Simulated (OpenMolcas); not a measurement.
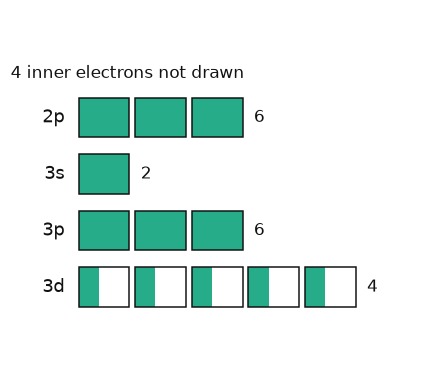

The outer shells of the leading configuration of the lowest level: a box for each of the 2l + 1 orbitals, shaded by the share of the shell that is filled, with the electron count at the right.

## Multiconfigurational calculation for Cr²⁺ (part 1 of 2)

System: Cr²⁺, among 4 point charges of −1.5 e at 1.84 Å, square (D4h), whose field is part of the energies.
Method: state-averaged CASSCF, active space 4 electrons in the shell 3d, basis ANO-RCC-VDZP, DKH2 scalar Hamiltonian, spin-orbit coupling by RASSI with atomic mean-field integrals (OpenMolcas).

### Input
```
&GATEWAY
Coord
1

Cr 0.0 0.0 0.0
Basis=ANO-RCC-VDZP
Group=XYZ
NoMove
AngMom=0.0 0.0 0.0
AMFI
XField
2 Angstrom 0
1.840000 0.000000 0.000000 -1.500000
0.000000 1.840000 0.000000 -1.500000
&SEWARD
&RASSCF
FileOrb=start.orb
Symmetry=1
Spin=5
nActEl=4 0 0
Inactive=3 6
Ras2=5 0
CIRoot=5 5 1
SDav=5
CIMx=300
Iter=120 100
PrWF=0.3
OrbListing=Nothing
MaxOrb=0
>>> COPY $Project.JobIph JOB001
&RASSCF
FileOrb=start.orb
Symmetry=1
Spin=3
nActEl=4 0 0
Inactive=3 6
Ras2=5 0
CIRoot=45 45 1
SDav=45
CIMx=300
Iter=120 100
PrWF=0.3
OrbListing=Nothing
MaxOrb=0
>>> COPY $Project.JobIph JOB002
&RASSCF
FileOrb=start.orb
Symmetry=1
Spin=1
nActEl=4 0 0
Inactive=3 6
Ras2=5 0
CIRoot=50 50 1
SDav=50
CIMx=300
Iter=120 100
PrWF=0.3
OrbListing=Nothing
MaxOrb=0
>>> COPY $Project.JobIph JOB003
&RASSI
NrOfJobIphs=3 5 45 50
1 2 3 4 5
1 2 3 4 5 6 7 8 9 10 11 12 13 14 15 16 17 18 19 20 21 22 23 24 25 26 27
28 29 30 31 32 33 34 35 36 37 38 39 40 41 42 43 44 45
1 2 3 4 5 6 7 8 9 10 11 12 13 14 15 16 17 18 19 20 21 22 23 24 25 26 27
28 29 30 31 32 33 34 35 36 37 38 39 40 41 42 43 44 45 46 47 48 49 50
IphNames
JOB001
JOB002
JOB003
EJob
SpinOrbit
DIPRint=1.0
SOCoupling=1000.0
Subsets=2
Property=9
'ANGMOM' 1 'ANGMOM' 2 'ANGMOM' 3 'MLTPL  1' 1 'MLTPL  1' 2 'MLTPL  1' 3
'AMFI' 1 'AMFI' 2 'AMFI' 3
SOProperty=3
'ANGMOM' 1 'ANGMOM' 2 'ANGMOM' 3
```

The file start.orb holds starting orbitals from an earlier step. A driver script formed the levels outside the program, from RASSI's spin-orbit matrix and the active-space energies, averaged over the components of each term or state.

Hardware: 1 thread of Intel Xeon @ 2.50GHz (Skylake/Cascade Lake), 64 GiB of memory available, shared host.

Launched with:
```bash
OMP_NUM_THREADS=1 MOLCAS_MEM=1689 MOLCAS_PROJECT=a pymolcas a.inp > a.log  # once for each step of the input, in one work folder
```

### Output (extracts)
```
--- SEWARD ---
Basis set label: CR.ANO-RCC...5S4P2D1F.

      Electronic valence basis set:
      ------------------
      Associated Effective Charge  24.000000 au
      Associated Actual Charge     24.000000 au
      Nuclear Model: Point charge

      Shell  nPrim  nBasis  Cartesian Spherical Contaminant
         s      21       5        X
         p      15       4        X
         d      10       2                 X
         f       6       1                 X
                  Relativistic Douglas-Kroll-Hess integrals:
                    - DKH order of Hamiltonian: 2
                    - DKH order of Properties : 0
                  Atomic mean-field integrals
--- RASSCF ---
Wave function specifications:
      -----------------------------

      Number of closed shell electrons          18
      Number of electrons in active shells       4
      Max number of holes in RAS1 space          0
      Max nr of electrons in RAS3 space          0
      Number of inactive orbitals                9
      Number of active orbitals                  5
      Number of secondary orbitals              20
      Spin quantum number                      2.0
      State symmetry                             1
Orbital specifications:
      -----------------------

      Symmetry species                           1   2
                                                ag  au
      Frozen orbitals                            0   0
      Inactive orbitals                          3   6
      Active orbitals                            5   0
      RAS1 orbitals                              0   0
      RAS2 orbitals                              5   0
      RAS3 orbitals                              0   0
      Secondary orbitals                         7  13
      Deleted orbitals                           0   0
      Number of basis functions                 15  19
      Number of CSFs                             5
      Number of root(s) required                 5
      Iter CI   SX   CI       RASSCF       Energy    max ROT     max BLB   max BLB  Level Ln srch  Step   QN
          iter iter root      energy       change     param      element    value   shift minimum  type update
 Nr of preliminary CI iterations:   1
      Total energies have been shifted. Add                -1000.00 au
        1   1    7    0   -52.25660643    0.00E+00  -1.40E-01*   8  15 1  1.98E-01*  0.41   0.00    SX    NO
        2   1    8    0   -52.33113745   -7.45E-02* -9.99E-02    6  12 2  1.33E-01*  0.54   0.00    SX    NO
        3   1    7    0   -52.34577709   -1.46E-02*  4.96E-02    5  11 2 -3.56E-02*  0.46   0.00    SX    NO
        4   1    7    0   -52.34974289   -3.97E-03* -3.95E-02    6   9 1 -1.78E-02*  0.47   0.00    SX    NO
        5   1    6    0   -52.35120622   -1.46E-03*  5.86E-02    6   9 1 -1.08E-02*  0.45   1.75    QN   YES
        6   1    6    0   -52.35233377   -1.13E-03*  2.04E-02    6  12 2 -7.73E-03*  0.43   1.38    QN   YES
        7   1    6    0   -52.35246751   -1.34E-04* -2.65E-03    6  12 2 -1.83E-03*  0.43   1.17    QN   YES
        8   1    5    0   -52.35247400   -6.49E-06*  3.57E-04    8  15 1 -3.53E-04*  0.43   1.22    QN   YES
        9   1    5    0   -52.35247450   -5.00E-07* -1.54E-04    5  11 2  7.76E-05   0.43   1.13    QN   YES
       10   1    4    0   -52.35247452   -1.58E-08* -2.42E-05    6  12 2  1.81E-05   0.43   1.10    QN   YES
       11   1    3    0   -52.35247452   -4.13E-10  -2.88E-06    6   9 2 -3.23E-06   0.43   1.17    QN   YES
      Convergence after 11 iterations
       12   1    3    0   -52.35247452   -2.00E-11  -2.88E-06    8  15 1  4.86E-07   0.43   1.17    QN   YES
      Natural orbitals and occupation numbers for root  1
      sym 1:   1.000000   1.000000   1.000000   1.000000   0.000000
      Natural orbitals and occupation numbers for root  2
      sym 1:  -0.000000   1.000000   1.000000   1.000000   1.000000
      Natural orbitals and occupation numbers for root  3
      sym 1:  -0.000000   1.000000   1.000000   1.000000   1.000000
::    RASSCF root number  1 Total energy:  -1052.41231549
::    RASSCF root number  2 Total energy:  -1052.38485269
::    RASSCF root number  3 Total energy:  -1052.33287487
::    RASSCF root number  4 Total energy:  -1052.33287487
::    RASSCF root number  5 Total energy:  -1052.29945467
--- RASSCF ---
Wave function specifications:
      -----------------------------

      Number of closed shell electrons          18
      Number of electrons in active shells       4
      Max number of holes in RAS1 space          0
      Max nr of electrons in RAS3 space          0
      Number of inactive orbitals                9
      Number of active orbitals                  5
      Number of secondary orbitals              20
      Spin quantum number                      1.0
      State symmetry                             1
Orbital specifications:
      -----------------------

      Symmetry species                           1   2
                                                ag  au
      Frozen orbitals                            0   0
      Inactive orbitals                          3   6
      Active orbitals                            5   0
      RAS1 orbitals                              0   0
      RAS2 orbitals                              5   0
      RAS3 orbitals                              0   0
      Secondary orbitals                         7  13
      Deleted orbitals                           0   0
      Number of basis functions                 15  19
      Number of CSFs                            45
      Number of root(s) required                45
      Iter CI   SX   CI       RASSCF       Energy    max ROT     max BLB   max BLB  Level Ln srch  Step   QN
          iter iter root      energy       change     param      element    value   shift minimum  type update
 Nr of preliminary CI iterations:   1
      Total energies have been shifted. Add                -1000.00 au
        1   1    6    0   -52.21934833    0.00E+00   1.55E-02    8  15 1 -2.01E-02*  0.39   0.00    SX    NO
        2   1    7    0   -52.22063307   -1.28E-03* -5.36E-03    4  12 2 -1.91E-02*  0.36   0.00    SX    NO
        3   1    6    0   -52.22080040   -1.67E-04* -2.27E-03    6  10 2  4.28E-03*  0.37   0.00    SX    NO
        4   1    6    0   -52.22083022   -2.98E-05* -1.55E-03    4  12 2 -3.56E-03*  0.37   0.00    SX    NO
        5   1    6    0   -52.22083662   -6.40E-06* -3.24E-04    4  12 2  1.41E-03*  0.37   0.69    QN   YES
        6   1    5    0   -52.22083860   -1.98E-06* -2.14E-04    6   9 1  7.90E-05   0.37   1.05    QN   YES
        7   1    4    0   -52.22083867   -6.33E-08* -1.64E-04    6   9 1  5.28E-05   0.37   1.77    LS   YES
        8   1    4    0   -52.22083868   -1.47E-08* -9.97E-05    6   9 1  3.28E-05   0.37   1.00    QN   YES
        9   1    4    0   -52.22083869   -8.05E-09  -6.16E-05    4   9 2 -1.54E-05   0.37   1.51    QN   YES
      Convergence after  9 iterations
       10   1    4    0   -52.22083869   -1.50E-09  -6.16E-05    4  12 2  5.57E-06   0.37   1.51    QN   YES
      Natural orbitals and occupation numbers for root  1
      sym 1:   0.107497   0.216318   1.854752   0.897971   0.923463
      Natural orbitals and occupation numbers for root  2
      sym 1:   0.216318   0.107497   1.854752   0.897971   0.923463
      Natural orbitals and occupation numbers for root  3
      sym 1:   0.997140   0.009797   0.994096   0.997140   1.001827
::    RASSCF root number  1 Total energy:  -1052.32828145
::    RASSCF root number  2 Total energy:  -1052.32828145
::    RASSCF root number  3 Total energy:  -1052.32429899
::    RASSCF root number  4 Total energy:  -1052.32184641
::    RASSCF root number  5 Total energy:  -1052.30912393
::    RASSCF root number  6 Total energy:  -1052.30912393
::    RASSCF root number  7 Total energy:  -1052.30714724
::    RASSCF root number  8 Total energy:  -1052.30674874
::    RASSCF root number  9 Total energy:  -1052.30095596
::    RASSCF root number 10 Total energy:  -1052.30095596
::    RASSCF root number 11 Total energy:  -1052.29874642
::    RASSCF root number 12 Total energy:  -1052.29659845
::    RASSCF root number 13 Total energy:  -1052.28100128
::    RASSCF root number 14 Total energy:  -1052.27813846
::    RASSCF root number 15 Total energy:  -1052.27583793
::    RASSCF root number 16 Total energy:  -1052.27583793
::    RASSCF root number 17 Total energy:  -1052.26864060
::    RASSCF root number 18 Total energy:  -1052.25926784
::    RASSCF root number 19 Total energy:  -1052.25926784
::    RASSCF root number 20 Total energy:  -1052.25543592
::    RASSCF root number 21 Total energy:  -1052.25157328
::    RASSCF root number 22 Total energy:  -1052.24474489
::    RASSCF root number 23 Total energy:  -1052.24474489
::    RASSCF root number 24 Total energy:  -1052.24296337
::    RASSCF root number 25 Total energy:  -1052.23459197
::    RASSCF root number 26 Total energy:  -1052.23459197
::    RASSCF root number 27 Total energy:  -1052.21760998
::    RASSCF root number 28 Total energy:  -1052.21703052
::    RASSCF root number 29 Total energy:  -1052.21703052
::    RASSCF root number 30 Total energy:  -1052.20775502
--- RASSCF ---
Wave function specifications:
      -----------------------------

      Number of closed shell electrons          18
      Number of electrons in active shells       4
      Max number of holes in RAS1 space          0
      Max nr of electrons in RAS3 space          0
      Number of inactive orbitals                9
      Number of active orbitals                  5
      Number of secondary orbitals              20
      Spin quantum number                      0.0
      State symmetry                             1
Orbital specifications:
      -----------------------

      Symmetry species                           1   2
                                                ag  au
      Frozen orbitals                            0   0
      Inactive orbitals                          3   6
      Active orbitals                            5   0
      RAS1 orbitals                              0   0
      RAS2 orbitals                              5   0
      RAS3 orbitals                              0   0
      Secondary orbitals                         7  13
      Deleted orbitals                           0   0
      Number of basis functions                 15  19
      Number of CSFs                            50
      Number of root(s) required                50
      Iter CI   SX   CI       RASSCF       Energy    max ROT     max BLB   max BLB  Level Ln srch  Step   QN
          iter iter root      energy       change     param      element    value   shift minimum  type update
 Nr of preliminary CI iterations:   1
      Total energies have been shifted. Add                -1000.00 au
        1   1    6    0   -52.15575626    0.00E+00  -6.68E-03    8  11 1  7.76E-03*  0.36   0.00    SX    NO
        2   1    7    0   -52.15606367   -3.07E-04* -2.15E-03    4  12 2 -9.75E-03*  0.35   0.00    SX    NO
        3   1    6    0   -52.15610550   -4.18E-05*  1.30E-03    4  12 2  2.55E-03*  0.35   0.00    SX    NO
        4   1    6    0   -52.15611388   -8.38E-06* -6.41E-04    4  12 2 -2.06E-03*  0.35   0.00    SX    NO
        5   1    6    0   -52.15611594   -2.06E-06* -2.12E-04    4  12 2  9.02E-04*  0.35   0.66    QN   YES
        6   1    5    0   -52.15611671   -7.68E-07* -2.78E-05    4   9 2  3.33E-05   0.35   1.02    QN   YES
        7   1    4    0   -52.15611672   -4.60E-09  -2.70E-05    4   9 2  1.09E-05   0.35   1.51    QN   YES
      Convergence after  7 iterations
        8   1    4    0   -52.15611672   -8.10E-10  -2.70E-05    3  10 1  2.81E-06   0.35   1.51    QN   YES
      Natural orbitals and occupation numbers for root  1
      sym 1:   0.107954   0.681456   1.373277   0.918656   0.918656
      Natural orbitals and occupation numbers for root  2
      sym 1:   0.061242   1.212437   1.202931   0.687892   0.835498
      Natural orbitals and occupation numbers for root  3
      sym 1:   1.212437   1.202931   0.061242   0.687892   0.835498
::    RASSCF root number  1 Total energy:  -1052.28339740
::    RASSCF root number  2 Total energy:  -1052.28124821
::    RASSCF root number  3 Total energy:  -1052.28124821
::    RASSCF root number  4 Total energy:  -1052.28051480
::    RASSCF root number  5 Total energy:  -1052.27077734
::    RASSCF root number  6 Total energy:  -1052.26526457
::    RASSCF root number  7 Total energy:  -1052.26526457
::    RASSCF root number  8 Total energy:  -1052.26314575
::    RASSCF root number  9 Total energy:  -1052.26057356
::    RASSCF root number 10 Total energy:  -1052.25398557
::    RASSCF root number 11 Total energy:  -1052.25150963
::    RASSCF root number 12 Total energy:  -1052.24656609
::    RASSCF root number 13 Total energy:  -1052.24551831
::    RASSCF root number 14 Total energy:  -1052.24551831
::    RASSCF root number 15 Total energy:  -1052.23732812
::    RASSCF root number 16 Total energy:  -1052.22969039
::    RASSCF root number 17 Total energy:  -1052.22969039
::    RASSCF root number 18 Total energy:  -1052.22874719
::    RASSCF root number 19 Total energy:  -1052.21544885
::    RASSCF root number 20 Total energy:  -1052.21544885
::    RASSCF root number 21 Total energy:  -1052.20895243
::    RASSCF root number 22 Total energy:  -1052.20741844
::    RASSCF root number 23 Total energy:  -1052.20269370
::    RASSCF root number 24 Total energy:  -1052.19138180
::    RASSCF root number 25 Total energy:  -1052.17939862
::    RASSCF root number 26 Total energy:  -1052.17939862
::    RASSCF root number 27 Total energy:  -1052.17299941
::    RASSCF root number 28 Total energy:  -1052.17289769
::    RASSCF root number 29 Total energy:  -1052.17289769
::    RASSCF root number 30 Total energy:  -1052.17015162
```

(Continued in part 2.) Outcome of the run: converged.

The OpenMolcas run behind this took 34 s on one thread of Intel Xeon Platinum 8259CL (Skylake/Cascade Lake). The machine was shared with other jobs.
